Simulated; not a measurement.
# KBr: from a guess to a relaxed structure, part 2 of 2

Aim: relax a trial structure of KBr and see where it ends.

DFT PBE, scalar-relativistic, plane waves, PAW. The steps go on from the part before.

**4. Full relaxation**

The end of the coarse run is made exact in the group found at a tolerance of 0.06 Å and reduced to its primitive cell.

The input, input.yaml:

```yaml
crystal:
  lattice:
    - [0.0, 3.6815253749, 3.6815253749]
    - [3.6815253749, 0.0, 3.6815253749]
    - [3.6815253749, 3.6815253749, 0.0]
  atoms:
    - { symbol: K, position: [0.75, 0.75, 0.75] }
    - { symbol: Br, position: [0.0, 0.0, 0.0] }
basis:
  ecutwfc: 420
kpoints:
  mp_grid: { grid: [6, 6, 6] }
hamiltonian:
  xc: pbe
scf:
  occupations: { method: gaussian, width: 0.02 }
output:
  forces: true
  stress: true
  eigenvalues: true
  write_density: true
  write_potential: true
  elf: true
  volumetric_format: npy
relax:
  adjacent_minimum: "off"
  f_tol: 0.01
  max_steps: 80
  cell: { stress_tol: 0.05 }
```

Run with:

```sh
$ dft run input.yaml --threads 1 --pin off --max-ram 2560MiB --backend cpu --events-out ev --progress --plain --runs-dir out
```

Output:

```text
Warning: RAYON_NUM_THREADS=1 ignored (pool sized by the plan → 1); use --threads N
Engine: dft, aarch64-unknown-linux-gnu
Pseudopotentials: kind: paw
Pseudopotential: K, paw, valence charge 9, recommended cutoff 420 eV (normal), K.paw
Pseudopotential: Br, paw, valence charge 7, recommended cutoff 420 eV (normal), Br.paw
Functional definition: PBE
  parameter kappa = 0.804
  parameter beta = 0.06672455060314922
  exchange = pbe_x(kappa = kappa, mu = beta*pi^2/3)
  correlation = pbe_c(beta = beta)
Crystal: 2 atoms, lattice volume = 99.796 Å³
Basis set: ecut = 420 eV, 1917 PW (Γ), exchange–correlation on 72×72×72 points (8 copies of the dense FFT grid, shifted against one another)
Bands: 12, of which v1, the nominal top of the filled ones, is band 8 counted from 1 (7 counted from 0)
Symmetry: 24 space group operations
Space group: F-43m (ITA 216), of the structure as read, at distance tolerance 4.6e-5 Å
k-points: 16 of 216 (time reversal used)
Non-local potential: K, projectors of the file, l = 0: 3, l = 1: 2, l = 2: 2
Non-local potential: Br, projectors of the file, l = 0: 2, l = 1: 2, l = 2: 2
PAW form: soft (Blöchl's): semilocal exchange-correlation on the pseudo side does not see the compensation charge
PAW one-centre angular grid: K, 110 points (default); XC on 64 Gauss nodes
PAW one-centre angular grid: Br, 110 points (default); XC on 64 Gauss nodes
Initial density: superposition of atomic densities (neutral atoms: chi_scale 0, normalization atom), corrected by the library's trained network
Initial wavefunctions: pseudopotential atomic-orbital guess
Functional: x = pbe(κ = 0.804, μ = 0.2195149727645171), c = pbe(β = 0.06672455060314922)
SCF iter   1: F=—  HF=-4324.314702 eV  |F-HF|=—  |Δ(HF+E_count)|=         —  Δρ=3.13e-4  dr2=1.02e-4  ethr=1.77e-3  ⟨swp⟩=7.0  Hψ=1399  notcnv=0
preconditioner: auto → none  [insulator: Δε(μ)=4.291 eV  Ē_g=14.192 eV  σ=0.020 eV  W_gap=1.00  n_scr=14 (ndim 8)  ℏωp=13.9 eV  f_vac=0.293  D(μ)=0.00/eV (n_scr^D=0)  ε∞_Penn≈2.0]
SCF iter   2: F=—  HF=-4324.314440 eV  |F-HF|=—  |Δ(HF+E_count)|=   2.62e-4  Δρ=1.60e-4  dr2=3.64e-5  ethr=6.35e-7  ⟨swp⟩=2.8  Hψ=556  notcnv=0
SCF iter   3: F=—  HF=-4324.314451 eV  |F-HF|=—  |Δ(HF+E_count)|=   1.08e-5  Δρ=7.65e-5  dr2=5.44e-6  ethr=2.27e-7  ⟨swp⟩=2.9  Hψ=334  notcnv=0
SCF iter   4: F=—  HF=-4324.314464 eV  |F-HF|=—  |Δ(HF+E_count)|=   1.31e-5  Δρ=2.87e-5  dr2=1.34e-6  ethr=3.40e-8  ⟨swp⟩=2.1  Hψ=268  notcnv=0
iter 5 did not close the SCF: its close was put off for the readings that it lacked (scf_convergence_deferred on its scf_iter line)
SCF iter   5: F=-4324.314464 eV  HF=-4324.314464 eV  |F-HF|=2.34e-8  |Δ(HF+E_count)|=   2.37e-8  Δρ=2.90e-6  dr2=9.08e-9  ethr=8.39e-9  ⟨swp⟩=2.1  Hψ=244  notcnv=0
SCF iter   6: F=-4324.314464 eV  HF=-4324.314464 eV  |F-HF|=4.91e-11  |Δ(HF+E_count)|=   2.99e-8  Δρ=4.06e-7  dr2=1.26e-10  ethr=5.68e-11  ⟨swp⟩=6.1  Hψ=1177  notcnv=0
SCF 1 converged in 6 iterations: F = -4324.314464 eV  dr2 = 1.26e-10
relax step   1: F+E_penalty+E_count = -4324.31446380 eV  Δ(F+E_penalty+E_count) = +0.000e0 eV  max|allowed force component| = 3.469e-17 eV/Å  Δτ_max = 0.0000 Å  P = +0.315 GPa  Ω = 99.796 Å³  (6 SCF iters, dr2 threshold 1.00e-7 eV, accepted)
Crystal: 2 atoms, lattice volume = 101.070 Å³
Basis set: ecut = 420 eV, 1989 PW (Γ), exchange–correlation on 72×72×72 points (8 copies of the dense FFT grid, shifted against one another)
Initial density: handed on by an earlier stage of this run
Initial wavefunctions: those handed on with the density
iter 1 solved again at ethr=8.55e-7 eV; its pass at ethr=3.10e-3 eV (dr2=1.37e-4 eV) is discarded
SCF iter   1: F=—  HF=-4324.316499 eV  |F-HF|=—  |Δ(HF+E_count)|=         —  Δρ=2.35e-4  dr2=1.53e-4  ethr=8.55e-7  ⟨swp⟩=2.7  Hψ=1577  notcnv=0
preconditioner: auto → none  [insulator: Δε(μ)=4.278 eV  Ē_g=14.166 eV  σ=0.020 eV  W_gap=1.00  n_scr=14 (ndim 8)  ℏωp=13.8 eV  f_vac=0.301  D(μ)=0.00/eV (n_scr^D=0)  ε∞_Penn≈2.0]
SCF iter   2: F=—  HF=-4324.316419 eV  |F-HF|=—  |Δ(HF+E_count)|=   7.98e-5  Δρ=1.07e-4  dr2=1.78e-5  ethr=8.55e-7  ⟨swp⟩=2.0  Hψ=298  notcnv=0
SCF iter   3: F=—  HF=-4324.316417 eV  |F-HF|=—  |Δ(HF+E_count)|=   2.62e-6  Δρ=3.61e-5  dr2=1.83e-6  ethr=1.11e-7  ⟨swp⟩=2.7  Hψ=315  notcnv=0
SCF iter   4: F=-4324.316417 eV  HF=-4324.316417 eV  |F-HF|=1.55e-8  |Δ(HF+E_count)|=   2.29e-7  Δρ=7.05e-6  dr2=6.98e-8  ethr=1.25e-9  ⟨swp⟩=8.0  Hψ=1534  notcnv=0
SCF 2 converged in 4 iterations: F = -4324.316417 eV  dr2 = 6.98e-8
relax step   2: F+E_penalty+E_count = -4324.31641706 eV  Δ(F+E_penalty+E_count) = -1.953e-3 eV  max|allowed force component| = 1.503e-17 eV/Å  Δτ_max = 0.0000 Å  P = +0.185 GPa  Ω = 101.070 Å³  energy of the carried Pulay correction = -2.922e-5 eV  (4 SCF iters, dr2 threshold 2.00e-7 eV, accepted)
Crystal: 2 atoms, lattice volume = 102.937 Å³
iter 1 solved again at ethr=1.68e-6 eV; its pass at ethr=3.10e-3 eV (dr2=2.69e-4 eV) is discarded
SCF iter   1: F=—  HF=-4324.317658 eV  |F-HF|=—  |Δ(HF+E_count)|=         —  Δρ=3.36e-4  dr2=3.24e-4  ethr=1.68e-6  ⟨swp⟩=2.2  Hψ=1598  notcnv=0
preconditioner: auto → none  [insulator: Δε(μ)=4.248 eV  Ē_g=14.135 eV  σ=0.020 eV  W_gap=1.00  n_scr=14 (ndim 8)  ℏωp=13.7 eV  f_vac=0.309  D(μ)=0.00/eV (n_scr^D=0)  ε∞_Penn≈1.9]
SCF iter   2: F=—  HF=-4324.317516 eV  |F-HF|=—  |Δ(HF+E_count)|=   1.42e-4  Δρ=1.54e-4  dr2=3.85e-5  ethr=1.68e-6  ⟨swp⟩=2.0  Hψ=350  notcnv=0
SCF iter   3: F=—  HF=-4324.317494 eV  |F-HF|=—  |Δ(HF+E_count)|=   2.27e-5  Δρ=5.16e-5  dr2=3.86e-6  ethr=2.41e-7  ⟨swp⟩=2.5  Hψ=292  notcnv=0
SCF iter   4: F=—  HF=-4324.317494 eV  |F-HF|=—  |Δ(HF+E_count)|=   4.13e-7  Δρ=1.05e-5  dr2=1.51e-7  ethr=2.41e-8  ⟨swp⟩=2.1  Hψ=248  notcnv=0
SCF iter   5: F=-4324.317494 eV  HF=-4324.317494 eV  |F-HF|=1.07e-8  |Δ(HF+E_count)|=   6.21e-8  Δρ=3.22e-6  dr2=5.80e-9  ethr=5.35e-10  ⟨swp⟩=10.0  Hψ=1478  notcnv=0
SCF 3 converged in 5 iterations: F = -4324.317494 eV  dr2 = 5.80e-9
relax step   3: F+E_penalty+E_count = -4324.31749410 eV  Δ(F+E_penalty+E_count) = -1.077e-3 eV  max|allowed force component| = 3.816e-17 eV/Å  Δτ_max = 0.0000 Å  P = +0.010 GPa  Ω = 102.937 Å³  energy of the carried Pulay correction = -7.138e-5 eV  (5 SCF iters, dr2 threshold 8.55e-8 eV, accepted)
Initial wavefunctions: pseudopotential atomic-orbital guess (no wavefunctions were taken with the density)
iter 1 solved again at ethr=5.28e-7 eV; its pass at ethr=3.10e-3 eV (dr2=8.45e-5 eV) is discarded
SCF iter   1: F=—  HF=-4324.317573 eV  |F-HF|=—  |Δ(HF+E_count)|=         —  Δρ=1.25e-5  dr2=2.42e-8  ethr=5.28e-7  ⟨swp⟩=3.0  Hψ=1949  notcnv=0
eigensolver tolerance schedule: the retry pair's looser diagonalisation over-reported the residual by 3485.95 of it (diagonalisation noise at 1.46 of the residual, at the tolerance the schedule requests for it); recorded, not acted on — ethr = c·dr2/N_el stays at c = 1.0e-1
preconditioner: auto → none  [insulator: Δε(μ)=4.238 eV  Ē_g=14.141 eV  σ=0.020 eV  W_gap=1.00  n_scr=14 (ndim 8)  ℏωp=13.7 eV  f_vac=0.305  D(μ)=0.00/eV (n_scr^D=0)  ε∞_Penn≈1.9]
SCF iter   2: F=—  HF=-4324.317559 eV  |F-HF|=—  |Δ(HF+E_count)|=   1.33e-5  Δρ=6.68e-6  dr2=6.93e-9  ethr=1.51e-10  ⟨swp⟩=3.1  Hψ=423  notcnv=0
SCF iter   3: F=—  HF=-4324.317560 eV  |F-HF|=—  |Δ(HF+E_count)|=   9.83e-7  Δρ=7.18e-7  dr2=5.71e-10  ethr=4.33e-11  ⟨swp⟩=2.0  Hψ=304  notcnv=0
SCF iter   4: F=-4324.317560 eV  HF=-4324.317560 eV  |F-HF|=6.55e-11  |Δ(HF+E_count)|=  3.31e-10  Δρ=2.35e-7  dr2=1.58e-11  ethr=1.00e-12  ⟨swp⟩=5.2  Hψ=1072  notcnv=0
SCF 4 converged in 4 iterations: F = -4324.317560 eV  dr2 = 1.58e-11
relax step   4: F+E_penalty+E_count = -4324.31756031 eV  Δ(F+E_penalty+E_count) = -6.620e-5 eV  max|allowed force component| = 3.643e-17 eV/Å  Δτ_max = 0.0000 Å  P = +0.009 GPa  Ω = 102.937 Å³  stress off target by 9.18e-3 GPa  SCF on the basis re-selected at this cell (its energy is not comparable with the rows above)  (4 SCF iters)
basis re-selected at this cell: Δ(F+E_penalty+E_count) = -6.620e-5 eV, ΔP = -0.001 GPa vs the last step (what re-selecting the basis moved, of the pressure what is left beyond the Pulay correction that the steps carried, after the strain that the cell walked since its last selection, with what the two solves' SCF thresholds leave and, on support functions, any second-order correction that the steps lacked; it is no measure of the basis error at this ecutwfc). This SCF's stress stands 9.18e-3 GPa from its target on what of the cell is left free (relax.cell.stress_tol is 5.00e-2 GPa) and its largest allowed force component is 3.64e-17 eV/Å (relax.f_tol is 1.00e-2 eV/Å): within both
WARN: The input density's exchange-correlation potential varies sharply where the density is thin. Do not read a vacuum level from v_tot or v_xc, or from such a field of the output density. On a cell that repeats whose density bears no net charge and no dipole along the vacuum's axis use v_es (v_loc + v_h of the components); under efield.dipole_correction with no amplitude use v_es + v_field, which holds any external_charges[].barrier, or the levels of the report's work_function block, which leave it out; under a non-zero efield.amplitude the vacuum is tilted and has no level; on a cell that repeats and bears such a dipole with no correction it is tilted too, and efield.dipole_correction with no amplitude gives each side of its ramp a level where efield: is served; in a cell that repeats whose density bears a net charge (total_charge, or a fill off its count) it is curved and has none; of a slab under crystal.periodic whose density bears no net charge use v_es, which has a level on each side, short of where the two are joined; of another it falls or rises all the way out and has none; of a slab beside external_charges read slab_vacuum_level instead, which it has where they leave it neutral. The grid or the basis barely resolves most such structure, and the values can differ between equally converged runs; as a rule a tighter scf.convergence.dr2_threshold does not remove it. Where the density itself ripples (under the LDA too) a higher basis.ecutwfc lessens it. The files hold the spikes' plane waves up to the density's cutoff. Files: v_tot and the like, and their columns of v_z.tsv (output.write_potential); v_xc and the like, and their columns of v_comp_z.tsv (output.write_potential_components); where files of the output density stand in their place, no point of their own thin density is over the threshold below, and this is of outcome.potential() and, of a run that writes arrays (npy), the arrays of these names. Measured: with its Gaussian average of σ = 0.25 Å subtracted twice, the exchange-correlation potential is over 0.1 eV at 31 of the grid points where the equally averaged density (valence and model cores) is under 1e-3 e/Å³, and 2.27 eV at the most among them, at an averaged density of 9.1e-4 e/Å³. See output.write_potential in the manual, Limitations
SCF converged after 4 iterations
Free energy (F): -4324.317560 eV
Harris-Foulkes:  -4324.317560 eV  (|F-HF|=6.55e-11)
Internal energy: -4324.317560 eV  (E = F + TS)
E sigma→0 (E₀):  -4324.317560 eV
Fermi energy:    0.894116 eV
--- Per-component energies (eV) ---
  E_band       = -167.839898
  E_kinetic    = 387.801978
  E_local      = -1054.382697  (includes V_loc(G=0)·N_el)
  E_nonlocal   = 82.793110
  E_hartree    = 362.714901
  E_xc         = -400.256537
  E_vxc        = -269.133957  (∫ρ·V_xc dr)
  E_paw        = -3028.370293  (= ΣΔE_a)
  E_vpaw       = -40.348179  (= ΣTr[D̂ρ^β])
  E_aug_tail   = -0.000003  (compensation charges beyond the density's cutoff)
  E_ewald      = -674.618019
  E_smearing   = -0.000000  (= −TS)
  E_closure    = 0.000000  (closes the sum)
  Σ components = -4324.317560   (vs F -4324.317560, Δ=0.00e0)
--- Forces (eV/Å), atoms counted from 1 ---
  atom   1  K     -0.00000000    -0.00000000    -0.00000000
  atom   2  Br     0.00000000     0.00000000     0.00000000
  max |Σ_I F_I| component: 1.50e-17 eV/Å
--- Stress (GPa, compression-positive) ---
        0.009184      -0.000000      -0.000000
        0.000000       0.009184       0.000000
       -0.000000       0.000000       0.009184
  P = ⅓ Tr σ = 0.0092 GPa (0.092 kbar)
--- Band table (eV; the first three rows and the last of 16) ---
  k-point 0: bands = ["-29.0762", "-13.0897", "-12.5705", "-12.5705", "-12.5705", "-1.2375", "-1.2375", "-1.2375", "3.0129", "7.3399", "7.3399", "8.2896"]
  k-point 1: bands = ["-29.0759", "-13.1505", "-12.5719", "-12.5719", "-12.5040", "-1.3494", "-1.2343", "-1.2343", "3.4318", "7.0965", "7.0965", "7.9165"]
  k-point 2: bands = ["-29.0753", "-13.2438", "-12.5748", "-12.5748", "-12.3995", "-1.5295", "-1.2286", "-1.2286", "4.3801", "6.6361", "6.9333", "6.9333"]
  k-point 15: bands = ["-29.0746", "-13.3249", "-12.5884", "-12.5843", "-12.2890", "-1.5488", "-1.3445", "-1.2504", "5.0075", "5.9271", "7.4696", "7.6061"]
--- Relaxed structure (3 steps of the walk, 3 accepted, 1 SCFs on fresh bases) ---
  F+E_penalty+E_count = -4324.31756031 eV   max|allowed force component| = 3.643e-17 eV/Å   (the final SCF, on the basis selected at the relaxed cell)
  cell:  # Å, volume = 102.9371 Å³
    - [4.394758378372447e-34, 3.7197521464832826, 3.7197521464832826]
    - [3.7197521464832826, 3.5285451327801955e-33, 3.7197521464832826]
    - [3.7197521464832826, 3.7197521464832826, 2.8852544136271275e-33]
  atoms:
    - { symbol: K, position: [0.7499999999999999, 0.7499999999999999, 0.7499999999999999] }
    - { symbol: Br, position: [-7.629032940295866e-34, 7.716221888184961e-34, 4.141475024732042e-34] }
```

It took 11 s on 1 thread of Arm Neoverse V1, shared host; peak memory 0.33 GiB.

Step by step:

| step | E - E(step 1) (eV/cell) | largest force component (eV/Å) | pressure (GPa) | volume (Å³) |
| --- | --- | --- | --- | --- |
| 1 | 0.0000 | 0.0000 | 0.32 | 99.80 |
| 2 | -0.0020 | 0.0000 | 0.18 | 101.07 |
| 3 | -0.0030 | 0.0000 | 0.01 | 102.94 |
| 4 | -0.0031 | 0.0000 | 0.01 | 102.94 |

Step 1 is the start. Step 4 repeats the geometry before it on a plane-wave basis chosen anew for that cell, so its energy need not be comparable with the rows above.

Lengths and angles in the start's conventional setting:

|  | before | after | change |
| --- | --- | --- | --- |
| a (Å) | 7.363 | 7.440 | +1.0 % |
| b (Å) | 7.363 | 7.440 | +1.0 % |
| c (Å) | 7.363 | 7.440 | +1.0 % |
| volume (Å³/atom) | 49.90 | 51.47 | +3.1 % |
| shortest distance (Å) | 3.188 | 3.221 | +1.0 % |
| space group (0.01 Å) | F-43m | F-43m | same |

The run keeps the 24 symmetry operations of the start, so it could not have lowered the symmetry.

Axes a, b and c in the maps are those of this run's conventional cell (a, b, c = 7.440, 7.440, 7.440 Å).

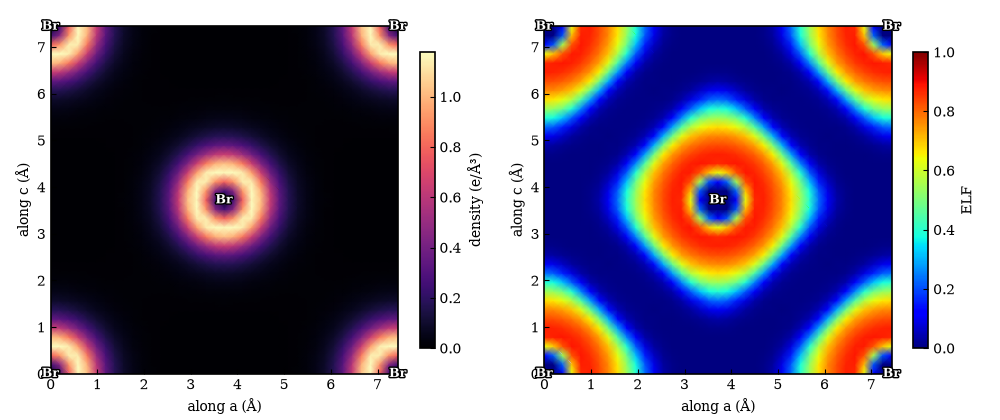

Density (left) and ELF (right) in a lattice plane of the grid's cell (edges 7.44 and 7.44 Å, at 0.000 of the third edge), which holds Br. Only atoms in the plane are labelled. Both are smooth fields of the valence electrons: close to the nuclei they are not physical.

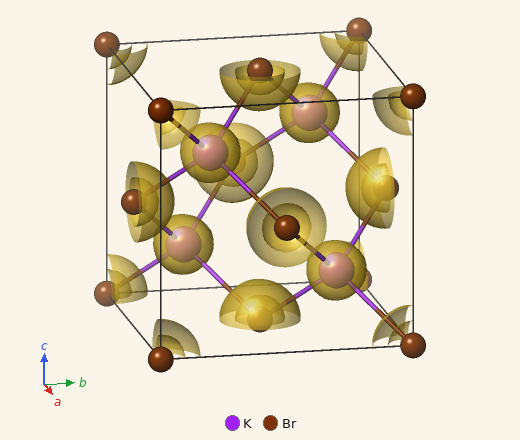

Surface of ELF = 0.83, drawn in one cell.

Maxima of ELF outside the ion cores: 0.89 in the shell around Br, 0.8 Å from Br.

**5. Outcome**

This closing draws on all 2 parts. Changes of volume or cell count from the first structure of part 1.

| quantity | value |
| --- | --- |
| symmetry at the end (tolerance 0.02 Å) | space group F-43m (No. 216) |
| conventional cell | a = 7.440 Å, b = 7.440 Å, c = 7.440 Å, α = 90.00°, β = 90.00°, γ = 90.00° |
| volume | 51.47 Å³/atom |
| energy over the elements | -1.68 eV/atom |
| gap on the mesh | 4.24 eV |

**Reading.** The space group F-43m (No. 216) is kept, and the volume per atom grows by 73.8 % from the first guess. It lies below the elements, which doesn't yet make it stable: competing phases were not computed in this session. No finished test with a distortion of lower symmetry is shown, so the end may be a saddle point.
